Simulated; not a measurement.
GaSb

```yaml
crystal:
  lattice:
    - [6.11800, 0.00000, 0.00000]
    - [0.00000, 0.00000, -6.11800]
    - [0.00000, 6.11800, 0.00000]
  atoms:
    - { symbol: Sb, position: [0.75000, 0.75000, 0.25000] }
    - { symbol: Sb, position: [0.25000, 0.75000, 0.75000] }
    - { symbol: Sb, position: [0.25000, 0.25000, 0.25000] }
    - { symbol: Sb, position: [0.75000, 0.25000, 0.75000] }
    - { symbol: Ga, position: [0.50000, 0.50000, 0.00000] }
    - { symbol: Ga, position: [0.00000, 0.50000, 0.50000] }
    - { symbol: Ga, position: [0.00000, 0.00000, 0.00000] }
    - { symbol: Ga, position: [0.50000, 0.00000, 0.50000] }
```

Space group F-43m; computed pressure about 2 GPa in this cell.

These are results of Kohn-Sham DFT of a periodic cell, PBE, built-in PAW large core, not measurements.

Question: What will maps of the valence pseudo-density and electron localisation function show?

Answer: Ga–Sb (2.65 Å): the density is about 0.42 e/Å³ at the midpoint; the ELF peaks at about 0.70 between the atoms.

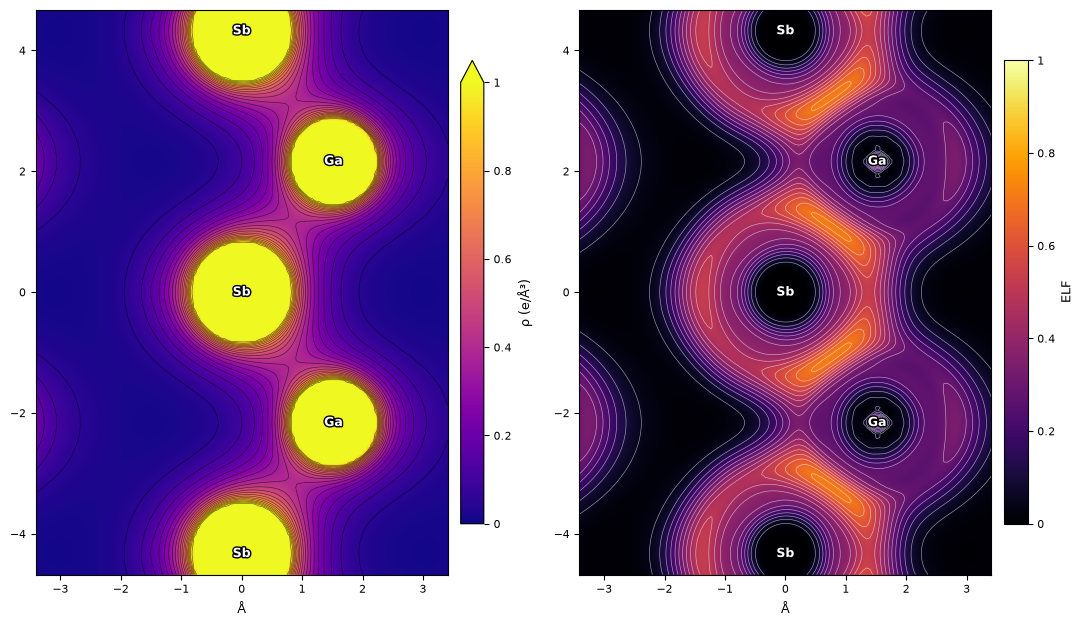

Computed valence pseudo-density and electron localisation function on the (101) plane of the conventional cell, in this order. 

Core electrons are frozen (PAW), and the valence fields are smoothed inside the atomic spheres.

Time and hardware: the PBE band structure behind this (2 atoms in its input) took 5.8 s of wall time on 2 threads of Arm Neoverse V1, with a peak memory of 0.36 GiB. The command was `dft run input.yaml --threads 2 --pin off --max-ram 5120MiB --backend cpu --events-out ev --progress --plain --runs-dir out`. The host was shared, so the time is rough. The program was a development build.
